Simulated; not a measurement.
# Ni3Se4 (Wilkmanite): relaxation and properties, part 4 of 4

The task, for Ni3Se4 (Wilkmanite): relax cell and atoms and see whether it has a gap, which orbitals make up the states near it and how charge is shared.

DFT PBE, scalar-relativistic, plane waves, PAW. The steps go on from the part before.

## Step 5: Static run: bands, density of states and charges

File input.yaml:

```yaml
crystal:
  lattice:
    - [6.0619175498, -1.8385384287, -0.0546723045]
    - [6.0619175498, 1.8385384287, -0.0546723045]
    - [-3.1952261127, 0.0, 5.3210980274]
  atoms:
    - { symbol: Ni, position: [0.0, 0.0, 0.0] }
    - { symbol: Ni, position: [0.7404411981, 0.7404411981, 0.7599373692] }
    - { symbol: Ni, position: [0.2595588019, 0.2595588019, 0.2400626308] }
    - { symbol: Se, position: [0.8805672497, 0.8805672497, 0.2188306756] }
    - { symbol: Se, position: [0.1194327503, 0.1194327503, 0.7811693244] }
    - { symbol: Se, position: [0.3646167524, 0.3646167524, 0.7057130293] }
    - { symbol: Se, position: [0.6353832476, 0.6353832476, 0.2942869707] }
basis:
  ecutwfc: 420
kpoints:
  mp_grid: { grid: [10, 10, 8] }
  band_path:
    path:
      - [[0.0, 0.0, 0.0], [0.2816305, -0.2816305, 0.0]]
      - [[0.7183695, 0.2816305, 0.0], [0.5, 0.5, 0.0], [0.0, 0.0, 0.0], [0.0, 0.0, 0.5], [0.24934588, -0.24934588, 0.5]]
      - [[-0.24934588, -0.75065412, 0.5], [-0.5, -0.5, 0.5], [0.0, 0.0, 0.0]]
      - [[0.0, -0.5, 0.5], [0.0, 0.0, 0.0], [0.5, 0.0, 0.0]]
    npoints: 14
hamiltonian:
  xc: pbe
scf:
  occupations: { method: gaussian, width: 0.1 }
  n_extra_bands: 17
output:
  forces: true
  stress: true
  eigenvalues: true
  populations: true
  dos: { projected: true, de: 0.02, nscf_kmesh: { grid: [15, 15, 12] } }
  bader: true
  write_density: true
  write_potential: true
  elf: true
  volumetric_format: npy
```

Run with:

```console
dft run input.yaml --threads 8 --pin off --max-ram 22528MiB --backend cpu --events-out ev --progress --plain --runs-dir out
```

Log:

```text
Warning: RAYON_NUM_THREADS=8 ignored (pool sized by the plan → 8); use --threads N
scf.n_extra_bands = 17 over 59 filled bands (N_el = 118.0): the run solves 76 bands
Engine: dft, x86_64-unknown-linux-gnu
Pseudopotentials: kind: paw
Pseudopotential: Ni, paw, valence charge 18, recommended cutoff 420 eV (normal), Ni.paw
Pseudopotential: Se, paw, valence charge 16, recommended cutoff 420 eV (normal), Se.paw
Functional definition: PBE
  parameter kappa = 0.804
  parameter beta = 0.06672455060314922
  exchange = pbe_x(kappa = kappa, mu = beta*pi^2/3)
  correlation = pbe_c(beta = beta)
Crystal: 7 atoms, lattice volume = 117.966 Å³
Basis set: ecut = 420 eV, 2309 PW (Γ), exchange–correlation on 90×90×90 points (8 copies of the dense FFT grid, shifted against one another)
Bands: 76, of which v1, the nominal top of the filled ones, is band 59 counted from 1 (58 counted from 0)
Symmetry: 4 space group operations
Space group: C2/m (ITA 12), of the structure as read, at distance tolerance 4.9e-5 Å
k-points: 227 of 800
Non-local potential: Ni, projectors of the file, l = 0: 3, l = 1: 2, l = 2: 3, l = 3: 1
Non-local potential: Se, projectors of the file, l = 0: 2, l = 1: 2, l = 2: 3, l = 3: 1
PAW form: soft (Blöchl's): semilocal exchange-correlation on the pseudo side does not see the compensation charge
PAW one-centre angular grid: Ni, 590 points (default); XC on 64 Gauss nodes
PAW one-centre angular grid: Se, 590 points (default); XC on 64 Gauss nodes
Initial density: superposition of atomic densities (neutral atoms: chi_scale 0, normalization atom), corrected by the library's trained network
Initial wavefunctions: pseudopotential atomic-orbital guess
Functional: x = pbe(κ = 0.804, μ = 0.2195149727645171), c = pbe(β = 0.06672455060314922)
SCF iter   1: F=—  HF=-39397.429411 eV  |F-HF|=—  |Δ(HF+E_count)|=         —  Δρ=4.90e-3  dr2=1.08e-2  ethr=1.77e-3  ⟨swp⟩=5.0  Hψ=59967  notcnv=0  defer=474
preconditioner: auto → LDOS  [metal: Δε(μ)=0.009 eV  Ē_g=10.588 eV  σ=0.100 eV  W_gap=0.05  n_scr=46 (ndim 8)  ℏωp=25.1 eV  f_vac=0.032  D(μ)=3.90/eV (n_scr^D=34)  β→1.0]
SCF iter   2: F=—  HF=-39397.429147 eV  |F-HF|=—  |Δ(HF+E_count)|=   2.64e-4  Δρ=2.63e-3  dr2=4.94e-3  ethr=9.13e-6  ⟨swp⟩=2.0  Hψ=33495  notcnv=0  defer=1297
SCF iter   3: F=—  HF=-39397.427635 eV  |F-HF|=—  |Δ(HF+E_count)|=   1.51e-3  Δρ=1.43e-3  dr2=1.81e-3  ethr=4.19e-6  ⟨swp⟩=2.0  Hψ=27925  notcnv=0  defer=1297
SCF iter   4: F=—  HF=-39397.427426 eV  |F-HF|=—  |Δ(HF+E_count)|=   2.09e-4  Δρ=2.92e-4  dr2=7.78e-5  ethr=1.53e-6  ⟨swp⟩=2.0  Hψ=18970  notcnv=0  defer=1297
SCF iter   5: F=—  HF=-39397.427472 eV  |F-HF|=—  |Δ(HF+E_count)|=   4.64e-5  Δρ=7.70e-5  dr2=4.12e-6  ethr=6.60e-8  ⟨swp⟩=2.0  Hψ=20174  notcnv=0  defer=1297
SCF iter   6: F=—  HF=-39397.427474 eV  |F-HF|=—  |Δ(HF+E_count)|=   1.87e-6  Δρ=5.82e-5  dr2=3.32e-6  ethr=3.50e-9  ⟨swp⟩=2.0  Hψ=27997  notcnv=0  defer=1297
SCF iter   7: F=—  HF=-39397.427474 eV  |F-HF|=—  |Δ(HF+E_count)|=   7.41e-8  Δρ=4.08e-5  dr2=1.48e-6  ethr=2.81e-9  ⟨swp⟩=1.0  Hψ=14943  notcnv=0  defer=1297
SCF iter   8: F=-39397.427474 eV  HF=-39397.427474 eV  |F-HF|=5.91e-8  |Δ(HF+E_count)|=   5.77e-8  Δρ=8.33e-6  dr2=6.16e-8  ethr=8.47e-11  ⟨swp⟩=12.3  Hψ=137603  notcnv=0
SCF 1 converged in 8 iterations: F = -39397.427474 eV  dr2 = 6.16e-8
NSCF: frozen V_eff on 130 k-points
NSCF: frozen V_eff on 728 k-points
SCF converged after 8 iterations
Free energy (F): -39397.427474 eV
Harris-Foulkes:  -39397.427474 eV  (|F-HF|=5.91e-8)
Internal energy: -39397.407788 eV  (E = F + TS)
E sigma→0 (E₀):  -39397.417631 eV
Entropy (-TS):   -0.019686 eV (-2.812 meV/atom)
Fermi energy:    12.767872 eV
--- Per-component energies (eV) ---
  E_band       = -2439.955887
  E_kinetic    = 1321.398686
  E_local      = -21665.852969  (includes V_loc(G=0)·N_el)
  E_nonlocal   = -456.947509
  E_hartree    = 9903.974365
  E_xc         = -669.568756
  E_vxc        = -718.878931  (∫ρ·V_xc dr)
  E_paw        = -12549.524929  (= ΣΔE_a)
  E_vpaw       = -727.631681  (= ΣTr[D̂ρ^β])
  E_aug_tail   = -0.000776  (compensation charges beyond the density's cutoff)
  E_ewald      = -15280.885899
  E_smearing   = -0.019686  (= −TS)
  E_closure    = 0.000000  (closes the sum)
  Σ components = -39397.427474   (vs F -39397.427474, Δ=0.00e0)
--- Forces (eV/Å), atoms counted from 1 ---
  atom   1  Ni     0.00000000     0.00000000     0.00000000
  atom   2  Ni     0.00004003     0.00000000     0.00021772
  atom   3  Ni    -0.00004003     0.00000000    -0.00021772
  atom   4  Se     0.00156338     0.00000000    -0.00291316
  atom   5  Se    -0.00156338     0.00000000     0.00291316
  atom   6  Se     0.00197039     0.00000000     0.00315353
  atom   7  Se    -0.00197039     0.00000000    -0.00315353
  max |Σ_I F_I| component: 8.67e-19 eV/Å
--- Stress (GPa, compression-positive) ---
        0.034561       0.000000      -0.005580
        0.000000       0.032821       0.000000
       -0.005582       0.000000      -0.016325
  P = ⅓ Tr σ = 0.0170 GPa (0.170 kbar)
--- Band table (eV; the first three rows and the last of 227) ---
  k-point 0: bands = ["-90.6911", "-90.6910", "-90.4914", "-51.1263", "-51.1241", "-51.1130", "-51.1123", "-51.0681", "-51.0653", "-51.0263", "-50.8707", "-50.8300", "-35.6674", "-35.6651", "-35.6648", "-35.6636", "-35.6343", "-35.6342", "-35.6339", "-35.6333", "-35.6242", "-35.6223", "-35.5763", "-35.5749", "-35.5717", "-35.5712", "-35.5498", "-35.5494", "-35.5273", "-35.5270", "-35.5257", "-35.5248", "-2.6864", "-0.6140", "-0.5169", "-0.1211", "5.7458", "5.9845", "6.6104", "8.3829", "8.4745", "8.8114", "9.3531", "9.4236", "9.7008", "10.3568", "10.5645", "10.5994", "10.7072", "10.8262", "10.8808", "10.9501", "11.0675", "11.7449", "11.9325", "11.9377", "12.3508", "12.6674", "12.9726", "13.1189", "13.6783", "14.0468", "14.0809", "16.6330", "16.6694", "16.9063", "17.7636", "19.8659", "19.8877", "20.0544", "20.3233", "22.8282", "22.9890", "23.5596", "23.6115", "23.8307"]
  k-point 1: bands = ["-90.6911", "-90.6910", "-90.4914", "-51.1262", "-51.1242", "-51.1130", "-51.1123", "-51.0681", "-51.0653", "-51.0263", "-50.8707", "-50.8300", "-35.6674", "-35.6653", "-35.6646", "-35.6636", "-35.6343", "-35.6342", "-35.6339", "-35.6333", "-35.6242", "-35.6223", "-35.5763", "-35.5749", "-35.5718", "-35.5712", "-35.5498", "-35.5494", "-35.5275", "-35.5269", "-35.5258", "-35.5247", "-2.6264", "-0.7183", "-0.5263", "-0.1485", "5.8751", "6.0727", "6.7460", "8.4073", "8.4505", "8.8052", "9.3560", "9.4393", "9.7048", "10.2952", "10.5130", "10.5263", "10.7285", "10.7880", "10.8905", "10.9484", "11.0770", "11.6046", "11.8562", "12.0776", "12.1149", "12.6644", "12.9958", "13.0149", "13.5506", "14.0127", "14.0807", "16.5134", "16.9684", "17.1967", "17.9906", "19.7247", "20.0161", "20.2975", "20.4902", "22.1750", "22.7868", "22.8093", "23.3280", "23.7956"]
  k-point 2: bands = ["-90.6911", "-90.6910", "-90.4914", "-51.1261", "-51.1243", "-51.1130", "-51.1123", "-51.0681", "-51.0653", "-51.0263", "-50.8707", "-50.8300", "-35.6674", "-35.6656", "-35.6643", "-35.6636", "-35.6342", "-35.6342", "-35.6339", "-35.6334", "-35.6240", "-35.6225", "-35.5762", "-35.5749", "-35.5719", "-35.5712", "-35.5498", "-35.5494", "-35.5277", "-35.5266", "-35.5259", "-35.5246", "-2.4502", "-1.0094", "-0.5315", "-0.2167", "6.1466", "6.4147", "7.0752", "8.3959", "8.4750", "8.7830", "9.3666", "9.4097", "9.6959", "9.9759", "10.3576", "10.3896", "10.7379", "10.7426", "10.8574", "10.9425", "11.1391", "11.5118", "11.5364", "11.9787", "12.2810", "12.5190", "12.6592", "13.1364", "13.4112", "13.8507", "14.0961", "16.5213", "17.3324", "17.8038", "18.4795", "19.7101", "20.3731", "20.4260", "20.9235", "21.4931", "21.7880", "22.3131", "22.7170", "23.7344"]
  k-point 226: bands = ["-90.6911", "-90.6910", "-90.4914", "-51.1259", "-51.1245", "-51.1129", "-51.1124", "-51.0678", "-51.0655", "-51.0263", "-50.8707", "-50.8300", "-35.6674", "-35.6651", "-35.6648", "-35.6636", "-35.6343", "-35.6342", "-35.6339", "-35.6332", "-35.6242", "-35.6223", "-35.5762", "-35.5750", "-35.5717", "-35.5714", "-35.5498", "-35.5494", "-35.5273", "-35.5271", "-35.5257", "-35.5248", "-1.9708", "-1.6628", "-0.4509", "-0.3544", "6.5041", "7.3676", "7.6521", "8.2625", "8.4198", "9.0799", "9.0855", "9.1242", "9.4373", "9.6178", "9.8285", "10.2509", "10.6709", "10.7372", "10.8981", "10.9788", "11.0480", "11.1541", "11.1816", "11.7272", "12.1856", "12.3577", "12.4599", "13.2393", "13.6492", "14.1748", "14.1913", "17.4920", "17.5245", "18.3095", "18.3260", "20.1770", "20.2991", "20.6047", "21.0588", "21.1444", "21.5060", "22.3103", "22.3119", "22.4489"]
--- Löwdin populations: 7 sites ---
  site symbol       q [e]
     0     Ni     17.4574
     1     Ni     17.4211
     2     Ni     17.4211
     3     Se     16.2386
     4     Se     16.2386
     5     Se     16.2874
     6     Se     16.2874
  spilling = 0.005495 (of n_electrons = 118.000000)
--- Bader charges: 7 sites ---
  site symbol  charge [e]  shift [e]
     0     Ni      0.3560     0.0050
     1     Ni      0.3816     0.0045
     2     Ni      0.3816     0.0045
     3     Se     -0.2599     0.0030
     4     Se     -0.2599     0.0030
     5     Se     -0.2997     0.0040
     6     Se     -0.2997     0.0040
  estimated error of the sums over rays = 4.6e-4 e
```

It took 2.5 min on 8 threads of an x86-64 CPU, shared host; peak memory 3.5 GiB.

Per atom:

```
atom  Löwdin electrons  Bader charge (e)  Bader volume (Å³)
 Ni1             17.46             +0.36               11.3
 Ni2             17.42             +0.38               11.2
 Ni3             17.42             +0.38               11.2
 Se4             16.24             -0.26               21.5
 Se5             16.24             -0.26               21.5
 Se6             16.29             -0.30               20.6
 Se7             16.29             -0.30               20.6
```

The Löwdin counts miss 0.65 of the 118 electrons, which the atomic orbitals do not span, so they are no charges.

bands.tsv at the labelled points (eV, zero at the Fermi level; the bands nearest the Fermi level):

| point | band 56 | band 57 | band 58 | band 59 | band 60 | band 61 | band 62 | band 63 |
| --- | --- | --- | --- | --- | --- | --- | --- | --- |
| Γ | -0.83 | -0.42 | -0.10 | 0.20 | 0.35 | 0.91 | 1.28 | 1.31 |
| C | -1.45 | -1.35 | -1.13 | -0.51 | -0.04 | 0.05 | 0.91 | 1.06 |
| C2 | -1.45 | -1.35 | -1.13 | -0.51 | -0.04 | 0.05 | 0.91 | 1.06 |
| Y2 | -1.29 | -0.91 | -0.15 | 0.20 | 0.92 | 1.07 | 1.13 | 1.77 |
| Γ | -0.83 | -0.42 | -0.10 | 0.20 | 0.35 | 0.91 | 1.28 | 1.31 |
| M2 | -0.77 | -0.60 | -0.42 | -0.23 | -0.13 | 0.56 | 1.09 | 1.40 |
| D | -1.48 | -1.39 | -0.84 | -0.60 | 0.61 | 0.73 | 1.00 | 1.32 |
| D2 | -1.48 | -1.39 | -0.84 | -0.60 | 0.61 | 0.73 | 1.00 | 1.32 |
| A | -1.04 | -0.58 | -0.41 | -0.31 | 0.47 | 0.88 | 1.41 | 1.42 |
| Γ | -0.83 | -0.42 | -0.10 | 0.20 | 0.35 | 0.91 | 1.28 | 1.31 |
| L2 | -1.51 | -1.37 | -0.67 | -0.06 | 0.13 | 0.48 | 0.55 | 1.80 |
| Γ | -0.83 | -0.42 | -0.10 | 0.20 | 0.35 | 0.91 | 1.28 | 1.31 |
| V2 | -1.32 | -1.32 | -1.20 | -0.33 | -0.28 | 0.37 | 1.06 | 1.47 |

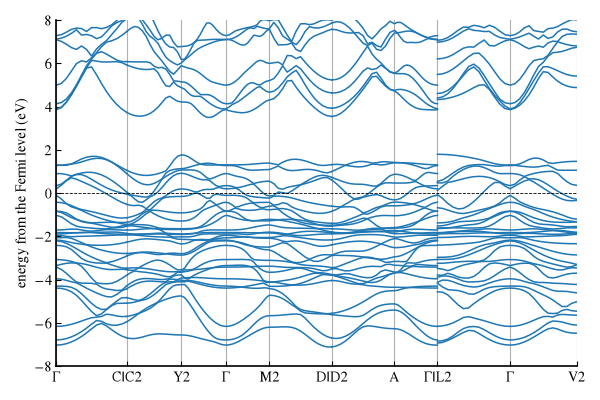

Bands along the path. Deeper bands lie below the window drawn.

Counts of states by energy window (eV from the Fermi level), total and by projection:

```csv
from,to,total,Ni 4s,Ni 3d,Se 4p
-7,-6,2.99,0.44,0.24,2.19
-6,-5,3.80,0.25,0.55,2.83
-5,-4,5.55,0.14,1.75,3.50
-4,-3,7.84,0.09,3.59,3.97
-3,-2,6.91,0.05,5.09,1.59
-2,-1,13.34,0.11,11.69,1.27
-1,0,5.53,0.06,3.41,1.82
0,1,4.97,0.07,2.01,2.69
1,2,3.04,0.02,1.04,1.91
2,3,0.00,0.00,0.00,0.00
3,4,0.27,0.14,0.01,0.04
4,5,2.66,1.09,0.07,0.43
5,6,3.43,1.04,0.07,0.49
```

A further 72 or so states lie below the table's range.

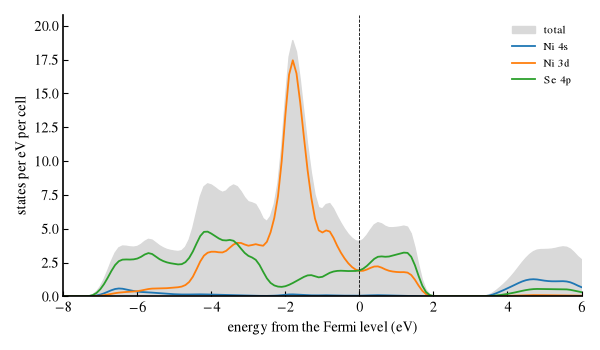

Total and projected density of states, smoothed over about 0.40 eV.

Axes a, b and c in the maps are those of this run's conventional cell (a, b, c = 11.992, 3.677, 6.207 Å).

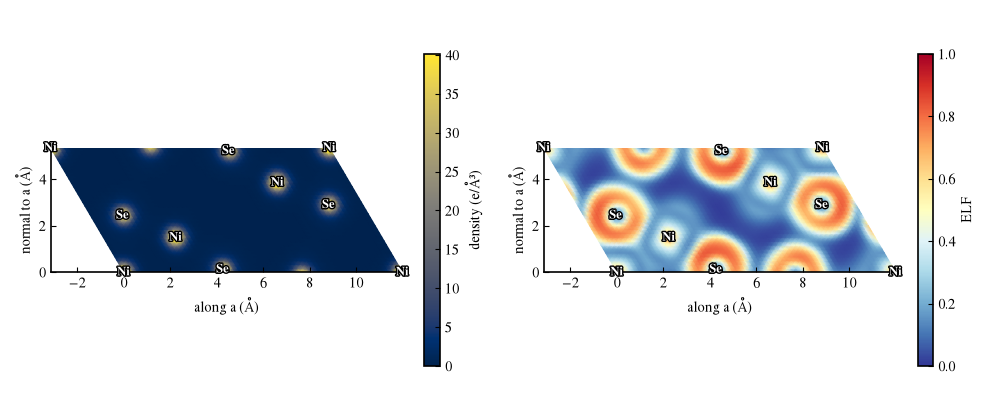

Density (left) and ELF (right) in a lattice plane of the grid's cell (edges 11.99 and 6.21 Å, at 0.000 of the third edge), which holds Ni and Se. Only atoms in the plane are labelled; the density scale stops at 40.12 e/Å³. Both are smooth fields of the valence electrons: close to the nuclei they are not physical.

The highest ELF values outside the cores: 0.83 on the Se–Ni line, 0.8 Å from Se; 0.83 in the shell around Se, 0.8 Å from Se; 0.82 beside Se, off the lines to its neighbours, 0.9 Å from Se.

## Step 6: What came out

The summary covers parts 1 to 4. Changes of volume or cell count from the first structure of part 1.

| quantity | value |
| --- | --- |
| relaxed cell (conventional) | a = 11.992 Å, b = 3.677 Å, c = 6.207 Å, α = 90.00°, β = 120.45°, γ = 90.00° |
| space group (0.01 Å) | C2/m (No. 12) |
| volume | 16.85 Å³/atom |
| formation energy (elements from runs with the same settings, not shown) | -0.28 eV/atom |
| gap | none (metal) |
| states at the Fermi level | 3.46 per eV per cell |
| Bader charges | Ni +0.36 to +0.38, Se -0.30 to -0.26 e |

In words: The volume hardly moved (+0.4 %). There is no gap at this level. Of the projected weight within 0.25 eV of the Fermi level, the largest part is Se 4p (48 %) and Ni 3d (47 %). Bader charges reach 0.4 e, so charge transfer in this metal is small. A spin-polarised run here lost its starting moments, which speaks against magnetism, though one start doesn't rule it out.
